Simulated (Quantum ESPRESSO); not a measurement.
# The (111) face of fcc Sr (6-atom slab): surface electronic structure, part 2 of 4

Wanted: the bands by layer, the work function or ionisation potential, and valence spectra of the (111) face of fcc Sr (6-atom slab).

Quantum ESPRESSO 7.5; DFT, PBEsol, plane waves, ultrasoft GBRV pseudopotentials, scalar-relativistic.

So far: The structure; Relaxation.

## Step 3: Self-consistent run

The self-consistent run comes first.

Contents of scf.in:

```
&control
  calculation = 'scf'
  prefix = 'pes'
  outdir = './tmp'
  pseudo_dir = './pp'
  tprnfor = .true.
/
&system
  ibrav = 0
  nat = 6
  ntyp = 1
  ecutwfc = 40.0
  ecutrho = 200.0
  occupations = 'smearing'
  nbnd = 48
  smearing = 'fd'
  degauss = 0.00367
/
&electrons
  conv_thr = 3.6e-08
  mixing_beta = 0.3
  electron_maxstep = 120
  mixing_mode = 'local-TF'
/
ATOMIC_SPECIES
Sr 87.6200 sr_pbesol_v1.uspp.F.UPF
CELL_PARAMETERS angstrom
 4.302532440 0.000000000 0.000000000
 2.151266220 3.726100660 0.000000000
 0.000000000 0.000000000 30.565014080
ATOMIC_POSITIONS crystal
Sr 0.000000000 0.000000000 0.775954080
Sr 0.333333330 0.333333330 0.667888750
Sr 0.666666670 0.666666670 0.557467710
Sr 1.000000000 0.000000000 0.442532290
Sr 0.333333330 0.333333330 0.332111250
Sr 0.666666670 0.666666670 0.224045920
K_POINTS automatic
12 12 1 0 0 0
```

Started as:

```bash
OMP_NUM_THREADS=1 mpirun -n 4 pw.x -nk 4 -in scf.in > scf.out
```

The program printed:

```text
[banner, memory and clock lines left out]
Program PWSCF v.7.5 starts

          URL

     Message from routine setup:
     using ibrav=0 with symmetry is DISCOURAGED, use correct ibrav instead

     G-vector sticks info

     bravais-lattice index     =            0
     lattice parameter (alat)  =       8.1306  a.u.
     unit-cell volume          =    3306.7392 (a.u.)^3
     number of atoms/cell      =            6
     number of atomic types    =            1
     number of electrons       =        60.00
     number of Kohn-Sham states=           48
     kinetic-energy cutoff     =      40.0000  Ry
     charge density cutoff     =     200.0000  Ry
     scf convergence threshold =      3.6E-08
     mixing beta               =       0.3000
     number of iterations used =            8  local-TF  mixing
     Exchange-correlation= SLA  PW   PSX  PSC
                           (   1   4  10   8   0   0   0)

     celldm(1)=   8.130608  celldm(2)=   0.000000  celldm(3)=   0.000000
     celldm(4)=   0.000000  celldm(5)=   0.000000  celldm(6)=   0.000000

     crystal axes: (cart. coord. in units of alat)
               a(1) = (   1.000000   0.000000   0.000000 )
               a(2) = (   0.500000   0.866025   0.000000 )
               a(3) = (   0.000000   0.000000   7.103959 )

     reciprocal axes: (cart. coord. in units 2 pi/alat)
               b(1) = (  1.000000 -0.577351  0.000000 )
               b(2) = (  0.000000  1.154701  0.000000 )
               b(3) = (  0.000000  0.000000  0.140767 )

     PseudoPot. # 1 for Sr read from file:
     ./pp/sr_pbesol_v1.uspp.F.UPF
     Pseudo is Ultrasoft + core correction, Zval = 10.0
     Generated by new atomic code, or converted to UPF format
     Using radial grid of  883 points,  6 beta functions with:
                l(1) =   0
                l(2) =   0
                l(3) =   1
                l(4) =   1
                l(5) =   2
                l(6) =   2
     Q(r) pseudized with  6 coefficients,  rinner =    1.400   1.400   1.400
                                                       1.400   1.400

     atomic species   valence    mass     pseudopotential
     Sr               10.00    87.62000     Sr( 1.00)

     12 Sym. Ops., with inversion, found ( 6 have fractional translation)

   Cartesian axes

     site n.     atom                  positions (alat units)
         1        Sr     tau(   1) = (   0.0000000   0.0000000   5.5123460  )
         2        Sr     tau(   2) = (   0.5000000   0.2886750   4.7446543  )
         3        Sr     tau(   3) = (   1.0000000   0.5773500   3.9602278  )
         4        Sr     tau(   4) = (   1.0000000   0.0000000   3.1437312  )
         5        Sr     tau(   5) = (   0.5000000   0.2886750   2.3593047  )
         6        Sr     tau(   6) = (   1.0000000   0.5773500   1.5916130  )

     number of k points=    19  Fermi-Dirac smearing, width (Ry)=  0.0037
                       cart. coord. in units 2pi/alat
        k(    1) = (   0.0000000   0.0000000   0.0000000), wk =   0.0138889
        k(    2) = (   0.0000000   0.0962251   0.0000000), wk =   0.0833333
        k(    3) = (   0.0000000   0.1924502   0.0000000), wk =   0.0833333
        k(    4) = (   0.0000000   0.2886753   0.0000000), wk =   0.0833333
        k(    5) = (   0.0000000   0.3849004   0.0000000), wk =   0.0833333
        k(    6) = (   0.0000000   0.4811254   0.0000000), wk =   0.0833333
        k(    7) = (   0.0000000  -0.5773505   0.0000000), wk =   0.0416667
        k(    8) = (   0.0833333   0.1443376   0.0000000), wk =   0.0833333
        k(    9) = (   0.0833333   0.2405627   0.0000000), wk =   0.1666667
        k(   10) = (   0.0833333   0.3367878   0.0000000), wk =   0.1666667
        k(   11) = (   0.0833333   0.4330129   0.0000000), wk =   0.1666667
        k(   12) = (   0.0833333  -0.6254631   0.0000000), wk =   0.1666667
        k(   13) = (   0.1666667   0.2886753   0.0000000), wk =   0.0833333
        k(   14) = (   0.1666667   0.3849004   0.0000000), wk =   0.1666667
        k(   15) = (   0.1666667  -0.6735756   0.0000000), wk =   0.1666667
        k(   16) = (   0.1666667  -0.5773505   0.0000000), wk =   0.0833333
        k(   17) = (   0.2500000  -0.7216882   0.0000000), wk =   0.0833333
        k(   18) = (   0.2500000  -0.6254631   0.0000000), wk =   0.1666667
        k(   19) = (   0.3333333  -0.5773505   0.0000000), wk =   0.0277778

     Dense  grid:   157953 G-vectors     FFT dimensions: (  45,  45, 270)

     Smooth grid:   113153 G-vectors     FFT dimensions: (  36,  36, 240)

     Check: negative core charge=   -0.000001

     Initial potential from superposition of free atoms

     starting charge      59.8154, renormalised to      60.0000

     negative rho (up, down):  3.857E-01 0.000E+00
     Starting wfcs are   78 randomized atomic wfcs

     per-process dynamical memory:   166.5 Mb

     Self-consistent Calculation

     iteration #  1     ecut=    40.00 Ry     beta= 0.30
     Davidson diagonalization with overlap
     ethr =  1.00E-02,  avg # of iterations =  2.0

     negative rho (up, down):  3.865E-01 0.000E+00

     total energy              =    -420.35686899 Ry
     estimated scf accuracy    <       0.80489438 Ry

     iteration #  2     ecut=    40.00 Ry     beta= 0.30
     Davidson diagonalization with overlap
     ethr =  1.34E-03,  avg # of iterations =  1.0

     negative rho (up, down):  3.909E-01 0.000E+00

     total energy              =    -420.25613820 Ry
     estimated scf accuracy    <       0.55481670 Ry

     iteration #  3     ecut=    40.00 Ry     beta= 0.30
     Davidson diagonalization with overlap
     ethr =  9.25E-04,  avg # of iterations =  1.1

     negative rho (up, down):  3.922E-01 0.000E+00

     total energy              =    -420.29633281 Ry
     estimated scf accuracy    <       0.06836016 Ry

     iteration #  4     ecut=    40.00 Ry     beta= 0.30
     Davidson diagonalization with overlap
     ethr =  1.14E-04,  avg # of iterations =  2.1

     negative rho (up, down):  3.974E-01 0.000E+00

     total energy              =    -420.29834791 Ry
     estimated scf accuracy    <       0.08482689 Ry

     iteration #  5     ecut=    40.00 Ry     beta= 0.30
     Davidson diagonalization with overlap
     ethr =  1.14E-04,  avg # of iterations =  1.0

     negative rho (up, down):  3.998E-01 0.000E+00

     total energy              =    -420.29764656 Ry
     estimated scf accuracy    <       0.02582246 Ry

     iteration #  6     ecut=    40.00 Ry     beta= 0.30
     Davidson diagonalization with overlap
     ethr =  4.30E-05,  avg # of iterations =  4.1

     negative rho (up, down):  4.015E-01 0.000E+00

     total energy              =    -420.29825354 Ry
     estimated scf accuracy    <       0.00444368 Ry

     iteration #  7     ecut=    40.00 Ry     beta= 0.30
     Davidson diagonalization with overlap
     ethr =  7.41E-06,  avg # of iterations =  7.2

     negative rho (up, down):  4.016E-01 0.000E+00

     total energy              =    -420.29838188 Ry
     estimated scf accuracy    <       0.00272969 Ry

     iteration #  8     ecut=    40.00 Ry     beta= 0.30
     Davidson diagonalization with overlap
     ethr =  4.55E-06,  avg # of iterations =  1.1

     negative rho (up, down):  3.993E-01 0.000E+00

     total energy              =    -420.29832835 Ry
     estimated scf accuracy    <       0.00320976 Ry

     iteration #  9     ecut=    40.00 Ry     beta= 0.30
     Davidson diagonalization with overlap
     ethr =  4.55E-06,  avg # of iterations =  2.1

     negative rho (up, down):  4.000E-01 0.000E+00

     total energy              =    -420.29832836 Ry
     estimated scf accuracy    <       0.00193742 Ry

     iteration # 10     ecut=    40.00 Ry     beta= 0.30
     Davidson diagonalization with overlap
     ethr =  3.23E-06,  avg # of iterations =  1.7

     negative rho (up, down):  4.000E-01 0.000E+00

     total energy              =    -420.29832466 Ry
     estimated scf accuracy    <       0.00068154 Ry

     iteration # 11     ecut=    40.00 Ry     beta= 0.30
     Davidson diagonalization with overlap
     ethr =  1.14E-06,  avg # of iterations =  4.4

     negative rho (up, down):  4.001E-01 0.000E+00

     total energy              =    -420.29836606 Ry
     estimated scf accuracy    <       0.00011309 Ry

     iteration # 12     ecut=    40.00 Ry     beta= 0.30
     Davidson diagonalization with overlap
     ethr =  1.88E-07,  avg # of iterations =  1.2

     negative rho (up, down):  4.006E-01 0.000E+00

     total energy              =    -420.29838091 Ry
     estimated scf accuracy    <       0.00000547 Ry

     iteration # 13     ecut=    40.00 Ry     beta= 0.30
     Davidson diagonalization with overlap
     ethr =  9.12E-09,  avg # of iterations =  5.6

     negative rho (up, down):  4.005E-01 0.000E+00

     total energy              =    -420.29838270 Ry
     estimated scf accuracy    <       0.00000093 Ry

     iteration # 14     ecut=    40.00 Ry     beta= 0.30
     Davidson diagonalization with overlap
     ethr =  1.55E-09,  avg # of iterations =  2.2

     negative rho (up, down):  4.004E-01 0.000E+00

     total energy              =    -420.29838284 Ry
     estimated scf accuracy    <       0.00000027 Ry

     iteration # 15     ecut=    40.00 Ry     beta= 0.30
     Davidson diagonalization with overlap
     ethr =  4.48E-10,  avg # of iterations =  3.1

     negative rho (up, down):  4.004E-01 0.000E+00

     total energy              =    -420.29838289 Ry
     estimated scf accuracy    <       0.00000008 Ry

     iteration # 16     ecut=    40.00 Ry     beta= 0.30
     Davidson diagonalization with overlap
     ethr =  1.33E-10,  avg # of iterations =  2.5

     negative rho (up, down):  4.004E-01 0.000E+00

     End of self-consistent calculation

          k = 0.0000 0.0000 0.0000 ( 14127 PWs)   bands (ev):

   -34.2224 -34.2224 -33.9010 -33.8948 -33.8007 -33.8007 -16.2904 -16.2903
   -16.1131 -16.1131 -16.1131 -16.1131 -15.9819 -15.9093 -15.8270 -15.8270
   -15.8145 -15.8145 -15.8031 -15.7846 -15.7248 -15.7248 -15.7247 -15.7247
    -0.9516  -0.7296  -0.3088   0.2132   0.8338   1.3406   2.8054   2.9449
     3.2038   3.6772   4.0946   4.6737   4.7499   4.7499   4.7836   4.7840
     4.9255   4.9255   4.9296   4.9296   4.9513   5.0388   5.0389   5.1870

          k = 0.0000 0.0962 0.0000 ( 14101 PWs)   bands (ev):

   -34.2218 -34.2218 -33.9004 -33.8943 -33.8002 -33.8001 -16.2888 -16.2887
   -16.1227 -16.1227 -16.1153 -16.1153 -15.9787 -15.9091 -15.8356 -15.8297
   -15.8282 -15.8165 -15.7985 -15.7854 -15.7338 -15.7335 -15.7270 -15.7268
    -0.8542  -0.6338  -0.2157   0.3045   0.9239   1.4364   2.8099   2.9716
     3.2231   3.6701   4.0586   4.5350   4.5772   4.6222   4.7066   4.8005
     4.8289   4.8586   4.8760   4.9713   5.0056   5.0520   5.0935   5.1319

          k = 0.0000 0.1925 0.0000 ( 14072 PWs)   bands (ev):

   -34.2203 -34.2203 -33.8985 -33.8930 -33.7987 -33.7986 -16.2845 -16.2844
   -16.1489 -16.1489 -16.1215 -16.1215 -15.9700 -15.9109 -15.8606 -15.8526
   -15.8370 -15.8220 -15.7956 -15.7881 -15.7584 -15.7562 -15.7329 -15.7327
    -0.5696  -0.3547   0.0540   0.5668   1.1800   1.7063   2.8141   3.0403
[...]
k = 0.0000 0.2887 0.0000 ( 14128 PWs)   bands (ev):

[...]
k = 0.0000 0.3849 0.0000 ( 14128 PWs)   bands (ev):

[...]
k = 0.0000 0.4811 0.0000 ( 14152 PWs)   bands (ev):

[...]
k = 0.0000-0.5774 0.0000 ( 14162 PWs)   bands (ev):

[...]
k = 0.0833 0.1443 0.0000 ( 14087 PWs)   bands (ev):

[...]
k = 0.0833 0.2406 0.0000 ( 14099 PWs)   bands (ev):

[...]
k = 0.0833 0.3368 0.0000 ( 14124 PWs)   bands (ev):

[...]
k = 0.0833 0.4330 0.0000 ( 14148 PWs)   bands (ev):

[...]
k = 0.0833-0.6255 0.0000 ( 14157 PWs)   bands (ev):

[...]
k = 0.1667 0.2887 0.0000 ( 14110 PWs)   bands (ev):

[...]
k = 0.1667 0.3849 0.0000 ( 14127 PWs)   bands (ev):

[...]
k = 0.1667-0.6736 0.0000 ( 14139 PWs)   bands (ev):

[...]
k = 0.1667-0.5774 0.0000 ( 14112 PWs)   bands (ev):

[...]
k = 0.2500-0.7217 0.0000 ( 14126 PWs)   bands (ev):

[...]
k = 0.2500-0.6255 0.0000 ( 14126 PWs)   bands (ev):

[...]
2.9380   3.0258   3.1774   3.2271   3.3956   3.4416   3.4980   3.5563
     3.7873   4.0340   4.0668   5.1713   5.2158   5.3836   5.5779   5.6726

          k = 0.3333-0.5774 0.0000 ( 14088 PWs)   bands (ev):

   -34.2131 -34.2131 -33.8883 -33.8883 -33.7915 -33.7915 -16.2641 -16.2641
   -16.2129 -16.2129 -16.2093 -16.2093 -15.9396 -15.9392 -15.9392 -15.9148
   -15.8905 -15.8905 -15.8173 -15.8173 -15.8074 -15.8074 -15.7976 -15.7954
     2.3861   2.4440   2.4440   2.4464   2.5615   2.5615   2.7341   2.7341
     2.7526   2.9781   2.9781   3.1913   3.3255   3.4969   3.4969   3.6237
     3.6237   3.8523   3.8955   5.1710   5.1710   5.5080   5.6586   5.6586

     the Fermi energy is     2.6582 ev

!    total energy              =    -420.29838289 Ry
     estimated scf accuracy    <          5.6E-09 Ry
     smearing contrib. (-TS)   =      -0.00458929 Ry
     internal energy E=F+TS    =    -420.29379360 Ry

     The total energy is F=E-TS. E is the sum of the following terms:
     one-electron contribution =   -1040.23411354 Ry
     hartree contribution      =     520.40209387 Ry
     xc contribution           =    -107.93001722 Ry
     ewald contribution        =     207.46824329 Ry

     convergence has been achieved in  16 iterations

     negative rho (up, down):  4.004E-01 0.000E+00

     Forces acting on atoms (cartesian axes, Ry/au):

     atom    1 type  1   force =     0.00000000    0.00000000   -0.00001749
     atom    2 type  1   force =    -0.00000000    0.00000000   -0.00000858
     atom    3 type  1   force =     0.00000000   -0.00000000   -0.00378047
     atom    4 type  1   force =    -0.00000000   -0.00000000    0.00378047
     atom    5 type  1   force =     0.00000000    0.00000000    0.00000858
     atom    6 type  1   force =     0.00000000    0.00000000    0.00001749

     Total force =     0.005346     Total SCF correction =     0.000165

     XML data file, charge density, pseudopotentials, collected wavefunctions

                                        0.00s GPU  (     334 calls)
```

Elapsed: 88 s, on 4 MPI ranks of Intel Xeon Platinum 8488C (Sapphire Rapids), shared host; 5.8 min of CPU time.

## Step 4: Planar potential and vacuum level

pp.x writes the bare plus Hartree potential and average.x takes its planar mean, whose flat part in the vacuum is the vacuum level.

Contents of pp.in:

```
&inputpp
  prefix = 'pes'
  outdir = './tmp'
  filplot = 'v.dat'
  plot_num = 11
/
```

Contents of average.in:

```
1
v.dat
1.0
400
3
3.779
```

Started as:

```bash
OMP_NUM_THREADS=1 pp.x -in pp.in > pp.out
OMP_NUM_THREADS=1 average.x < average.in > average.out
```

The program printed:

```text
[banner, memory and clock lines left out]
Program POST-PROC v.7.5 starts

          URL

     ./tmp/pes.save/

     IMPORTANT: XC functional enforced from input :
     Exchange-correlation= PBESOL
                           (   1   4  10   8   0   0   0)
     Any further DFT definition will be discarded
     Please, verify this is what you really want

     G-vector sticks info

     Check: negative core charge=   -0.000001

     negative rho (up, down):  4.004E-01 0.000E+00

     Calling punch_plot, plot_num =  11
     Writing data to file  v.dat
     Message from routine chdens:
     namelist plot not found or invalid, exiting
```

The job ended after 3.8 s (1 MPI rank).

This step gave:

| Item | Value |
| --- | --- |
| work function, upper face | 2.595 eV |
| work function, lower face | 2.595 eV |

The planar mean, electrostatic potential oscillates, so the rows of the table below give means over windows of 3.4 Å about each position, cut where the curve ends. Its maxima inside the range that stand out by 2 % of the span (Å: eV): 8.5: 1.36, 11.8: 1.47, 15.3: 1.70, 18.7: 1.47, 22.1: 1.36. Its minima: 6.9: -14.8, 10.2: -14.6, 13.5: -14.7, 17.0: -14.7, 20.4: -14.6, 23.7: -14.8.

From the Fermi level. Table of planar mean, electrostatic potential by z; means over each step:

```tsv
z (Å)	planar mean, electrostatic potential (eV)
1.70	2.59
5.10	-0.931
8.50	-4.60
11.90	-4.25
15.30	-3.57
18.70	-4.24
22.10	-4.60
25.50	-0.755
28.90	2.59
```

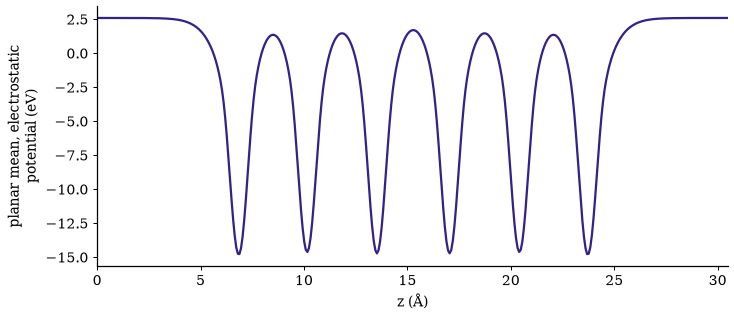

Planar mean, electrostatic potential, plotted against z.

[end of part 2 of 4]

[Logs are printed without paths, hosts, clocks, repeated set-up lines and the standing remarks that a program may print on its own settings, such as how far it seeks lower states.]

[Hosts, paths, dates, database ids (printed as entryN), source tags and the programs' standing remarks are cut or masked in the printed files.]

[Maps of the electrostatic potential energy from the unnamed code leave out the sawtooth potential of an applied field or a dipole correction, so their vacuum need not be flat; work functions include it.]
